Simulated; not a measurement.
## Single-point calculation of SrHfN$_{2}$

The run: single-point calculation of SrHfN$_{2}$ (R-3m, 4 atoms in the cell). Method and program: DFT PBE, scalar-relativistic, plane waves, PAW, no spin polarisation.

The structure derives from a Materials Project entry. Figures and captions count atoms from 1; the log counts them from 0 in places.

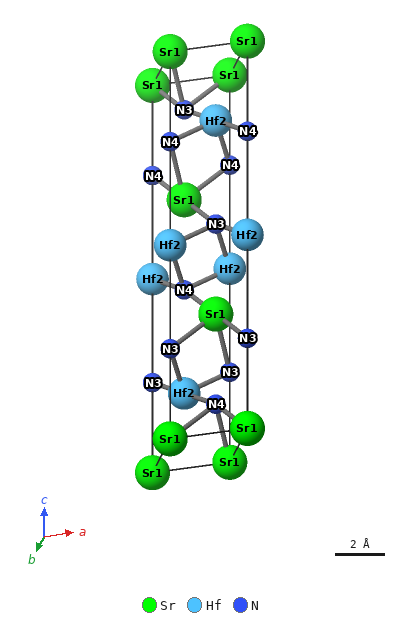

Fig. 1: The input geometry (ball-and-stick view of the cell 3 times as large as that of the calculation, set on its symmetry axes, seen at an oblique angle; atoms are numbered from 1 in the order of the input).

## Results in brief

| quantity | value |
| --- | --- |
| outcome | converged |
| space group (tolerance 0.01 Å) | R-3m (166) |
| electrons treated | 46 |
| free energy | −20038.9513 eV |
| Fermi energy | 14.512 eV |
| gap on the k-point mesh | 0.31 eV |
| largest force (length of the vector) | 0.121 eV/Å |
| hardware | 1 thread of Arm Neoverse V1, 112 GiB of memory available, shared host |
| wall time | 38 s |
| peak memory | 0.69 GiB |

## Remarks

Warnings of the run: the k-point mesh lowers the symmetry that the run can use. Spin–orbit coupling is left out, which matters for Hf.

## The input
```yaml
crystal:
  lattice:
    - [-1.6783631056, 2.9070101724, 0.0]
    - [-3.3567262112, 0.0, 0.0]
    - [-1.6783631056, 0.9690033908, 5.9220280018]
  atoms:
    - { symbol: Sr, position: [0.0, 0.0, 0.0] }
    - { symbol: Hf, position: [0.5, 0.5, 0.5] }
    - { symbol: "N", position: [0.767368, 0.767368, 0.697896] }
    - { symbol: "N", position: [0.232632, 0.232632, 0.302104] }
basis:
  ecutwfc: 420
  fft_grid_basis: typed
kpoints:
  mp_grid: { grid: [12, 12, 10] }
hamiltonian:
  xc: pbe
  pseudopotentials: { kind: paw }
scf:
  occupations: { method: gaussian, width: 0.05 }
  n_extra_bands: 6
output:
  forces: true
  stress: false
  eigenvalues: true
  bader: false
  write_density: false
  volumetric_format: npy
  band_densities:
    - { e_range: [-0.76, -0.15] }
    - { e_range: [0.15, 0.76] }
    - { e_range: [-5.06, -3.41] }
    - { e_range: [-3.41, -1.78] }
    - { e_range: [-5.07, -0.13] }
    - { e_range: [-11.3, -10.75] }
    - { e_range: [-13.99, -11.87] }
  dos:
    e_range: [-30, 8]
    de: 0.02
    method: { smearing: { sigma: 0.03, scheme: gaussian } }
    projected: { site_lists: { Hf: [Hf], "N": ["N"], Sr: [Sr] } }
checkpoint:
  read: start.run
  write: ck
  compress: false
  write_wavefunctions: false
  write_every: 100000
```

Command:
```bash
dft run input.yaml --threads 1 --pin off --max-ram 2560MiB --backend cpu --events-out ev --progress --plain --runs-dir out
```

## The program's output
```
Warning: crystal.symmetry: narrowed to the stabiliser of the k-point mesh — unitary ops 12 → 4; excluded 8 operations that carry a point of the 12×12×10 mesh (shift [0, 0, 0]) off the mesh (the run samples exactly the mesh kpoints.mp_grid names, as under crystal.symmetry.detect: false, and its converged state has the mesh's symmetry, not the crystal's; ε∞, the Born charges and the force constants of a linear response (`dielectric:` by the response, `phonons.method: dfpt`) are averaged over those of the crystal's operations that the state keeps within a tolerance, where `mesh_tensors`, `unaveraged_element` or `gamma_mean_max_change_ev_ang2` stands beside them; a row that `dielectric.field_direction` solves alone is averaged likewise, with nothing beside; a Γ-centred mesh of equal divisions is mapped onto itself by every operation and keeps the whole group, as does a half-shifted one under kpoints.further_shifts: images)
scf.n_extra_bands = 6 over 23 filled bands (N_el = 46.0): the run solves 29 bands
Engine: dft, aarch64-unknown-linux-gnu
Pseudopotentials: kind: paw
Pseudopotential: Sr, paw, valence charge 10, recommended cutoff 420 eV (normal), Sr.paw
Pseudopotential: Hf, paw, valence charge 26, recommended cutoff 420 eV (normal), Hf.paw
Pseudopotential: N, paw, valence charge 5, recommended cutoff 420 eV (normal), N.paw
Functional definition: PBE
  parameter kappa = 0.804
  parameter beta = 0.06672455060314922
  exchange = pbe_x(kappa = kappa, mu = beta*pi^2/3)
  correlation = pbe_c(beta = beta)
Crystal: 4 atoms, lattice volume = 57.787 Å³
Basis set: ecut = 420 eV, 1135 PW (Γ), exchange–correlation on 48×48×90 points (8 copies of the dense FFT grid, shifted against one another)
Bands: 29, of which v1, the nominal top of the filled ones, is band 23 counted from 1 (22 counted from 0)
Symmetry: 4 space group operations
k-points: 398 of 1440
Non-local potential: Sr, projectors of the file, l = 0: 3, l = 1: 2, l = 2: 2
Non-local potential: Hf, projectors of the file, l = 0: 3, l = 1: 2, l = 2: 2, l = 3: 3
Non-local potential: N, projectors of the file, l = 0: 2, l = 1: 2, l = 2: 1
PAW form: soft (Blöchl's): semilocal exchange-correlation on the pseudo side does not see the compensation charge
PAW one-centre angular grid: Sr, 110 points (default); XC on 64 Gauss nodes
PAW one-centre angular grid: Hf, 590 points (default); XC on 64 Gauss nodes
PAW one-centre angular grid: N, 110 points (default); XC on 64 Gauss nodes
Initial density: read from a saved state, or passed on in memory by an earlier SCF of this step, an earlier step, the calling program or the single point that the run made first
Stability of the state it starts from, as read at its close in the unpolarized treatment: not read negative (Ritz values of 1 − χ₀K, real part plus size of imaginary part, from 1.0 to 2.5, by its mixing steps under the symmetry group of the SCF that read it)
Initial wavefunctions: pseudopotential atomic-orbital guess
Functional: x = pbe(κ = 0.804, μ = 0.2195149727645171), c = pbe(β = 0.06672455060314922)
iter 1 solved again at ethr=2.69e-6 eV; its pass at ethr=3.10e-3 eV (dr2=1.24e-3 eV) is discarded
SCF iter   1: F=—  HF=-20038.951303 eV  |F-HF|=—  |Δ(HF+E_count)|=         —  Δρ=7.89e-6  dr2=2.18e-8  ethr=2.69e-6  ⟨swp⟩=3.2  Hψ=84423  notcnv=0
eigensolver tolerance schedule: the retry pair's looser diagonalisation over-reported the residual by 56753.53 of it (diagonalisation noise at an unbounded share of the residual, at the tolerance the schedule requests for it); recorded, not acted on — ethr = c·dr2/N_el stays at c = 1.0e-1
preconditioner: auto → Resta (q_TF=auto, 2.627 Å⁻¹)  ε∞=4.5  [insulator: Δε(μ)=0.314 eV  Ē_g=16.851 eV  σ=0.050 eV  W_gap=1.00  n_scr=22 (ndim 8)  ℏωp=31.7 eV  f_vac=0.000  D(μ)=0.00/eV (n_scr^D=0)  ε∞_Penn≈4.5]
SCF iter   2: F=—  HF=-20038.951304 eV  |F-HF|=—  |Δ(HF+E_count)|=   1.49e-6  Δρ=4.04e-6  dr2=9.22e-9  ethr=4.75e-11  ⟨swp⟩=8.9  Hψ=67964  notcnv=0
SCF iter   3: F=-20038.951304 eV  HF=-20038.951304 eV  |F-HF|=3.27e-10  |Δ(HF+E_count)|=   1.50e-9  Δρ=1.76e-6  dr2=1.24e-9  ethr=2.00e-11  ⟨swp⟩=2.0  Hψ=35855  notcnv=0
SCF 1 converged in 3 iterations: F = -20038.951304 eV  dr2 = 1.24e-9
  greatest PAW one-centre occupation: 0.999 electrons in one spin orbital (limit 2), on the Hf atom at site 1 (counted from 0), in its partial waves of l = 0
SCF converged after 3 iterations
Free energy (F): -20038.951304 eV
Harris-Foulkes:  -20038.951304 eV  (|F-HF|=3.27e-10)
Internal energy: -20038.951304 eV  (E = F + TS)
E sigma→0 (E₀):  -20038.951304 eV
Fermi energy:    14.511655 eV
--- Per-component energies (eV) ---
  E_band       = -37.331523
  E_kinetic    = 928.719610
  E_local      = -7569.970333  (includes V_loc(G=0)·N_el)
  E_nonlocal   = -950.607644
  E_hartree    = 3395.790705
  E_xc         = -595.657907
  E_vxc        = -583.881150  (∫ρ·V_xc dr)
  E_paw        = -9875.307490  (= ΣΔE_a)
  E_vpaw       = 1346.826230  (= ΣTr[D̂ρ^β])
  E_aug_tail   = 0.000183  (compensation charges beyond the density's cutoff)
  E_ewald      = -5371.918428
  E_smearing   = -0.000000  (= −TS)
  E_closure    = 0.000000  (closes the sum)
  Σ components = -20038.951304   (vs F -20038.951304, Δ=0.00e0)
--- Forces (eV/Å), atoms counted from 1 ---
  atom   1  Sr     0.00000000     0.00000000     0.00000000
  atom   2  Hf    -0.00000000     0.00000000     0.00000000
  atom   3  N      0.00000888    -0.00000512     0.12080601
  atom   4  N     -0.00000888     0.00000512    -0.12080601
  max |Σ_I F_I| component: 0.00e0 eV/Å
--- Band table (eV; the first three rows and the last of 398) ---
  k-point 0: bands = ["-46.8260", "-19.5941", "-15.6368", "-15.2977", "-15.2977", "-2.0798", "-1.0939", "-1.0939", "0.5471", "2.6096", "3.2410", "3.2625", "3.2625", "3.2741", "3.2741", "3.3262", "3.7344", "9.8815", "11.4623", "11.4623", "14.1582", "14.3563", "14.3563", "16.7352", "17.3946", "17.3946", "17.8851", "19.7526", "19.7526"]
  k-point 1: bands = ["-46.8260", "-19.5944", "-15.6360", "-15.2977", "-15.2977", "-2.1050", "-1.0940", "-1.0940", "0.6144", "2.5823", "3.2409", "3.2624", "3.2624", "3.2741", "3.2741", "3.3262", "3.7051", "9.9518", "11.4763", "11.4763", "13.9892", "14.3126", "14.3126", "16.8228", "17.4250", "17.4250", "17.9221", "19.8072", "19.8072"]
  k-point 2: bands = ["-46.8260", "-19.5951", "-15.6341", "-15.2977", "-15.2977", "-2.1677", "-1.0941", "-1.0941", "0.8000", "2.4954", "3.2409", "3.2623", "3.2623", "3.2740", "3.2740", "3.3262", "3.6318", "10.1522", "11.5145", "11.5145", "13.5760", "14.2001", "14.2001", "17.0030", "17.5076", "17.5076", "17.9967", "19.9228", "19.9228"]
  k-point 397: bands = ["-46.8056", "-19.3908", "-15.7418", "-15.5423", "-15.3945", "-2.7258", "-1.4924", "-1.4201", "1.9623", "2.0617", "3.2467", "3.2555", "3.2650", "3.2834", "3.2937", "3.3017", "3.4483", "10.2191", "11.3627", "12.1097", "12.4977", "12.5172", "13.1697", "16.6356", "16.7572", "19.5478", "20.0318", "21.3774", "22.4048"]
--- Band densities, each state counted as filled ---
  window                                       electrons  max residual (eV)  cut levels
  e_range: [-0.76, -0.15]                       0.505556             2.3e-6           0
  e_range: [0.15, 0.76]                         0.109722             1.2e-4           0
  e_range: [-5.06, -3.41]                       2.319444             2.3e-6           0
  e_range: [-3.41, -1.78]                       6.030556             2.3e-6           0
  e_range: [-5.07, -0.13]                      12.000000             2.3e-6           0
  e_range: [-11.3, -10.75]                     14.000000             1.5e-6           0
  e_range: [-13.99, -11.87]                     4.000000             1.5e-6           0
```

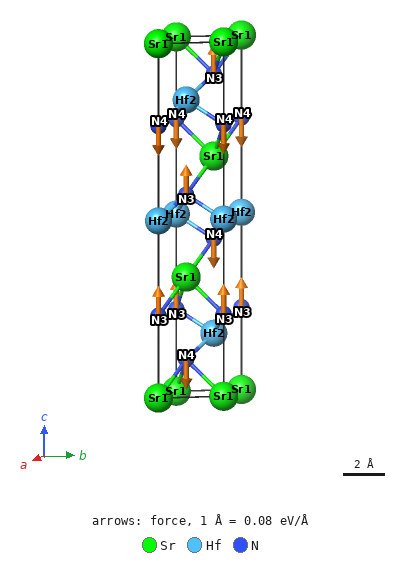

Fig. 2: Forces on the atoms as orange arrows (ball-and-stick view of the cell 3 times as large as that of the calculation, set on its symmetry axes, seen slightly off an axis; atoms are numbered from 1 in the order of the input). The largest act on N3, N4 (0.12 eV/Å). The geometry is not a stationary point of this energy.

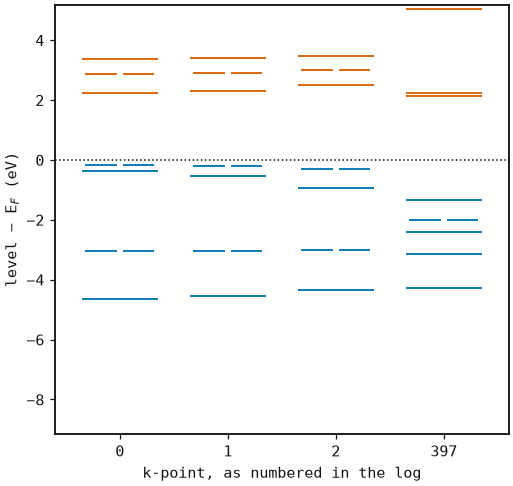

Fig. 3: Kohn–Sham levels near the Fermi level (dotted) at the few k-points that the log prints; levels within 0.02 eV of each other stand side by side. Among these points the highest filled and lowest empty levels are 2.28 eV apart; the gap on the full mesh, 0.31 eV, has an edge at a point that isn't printed.
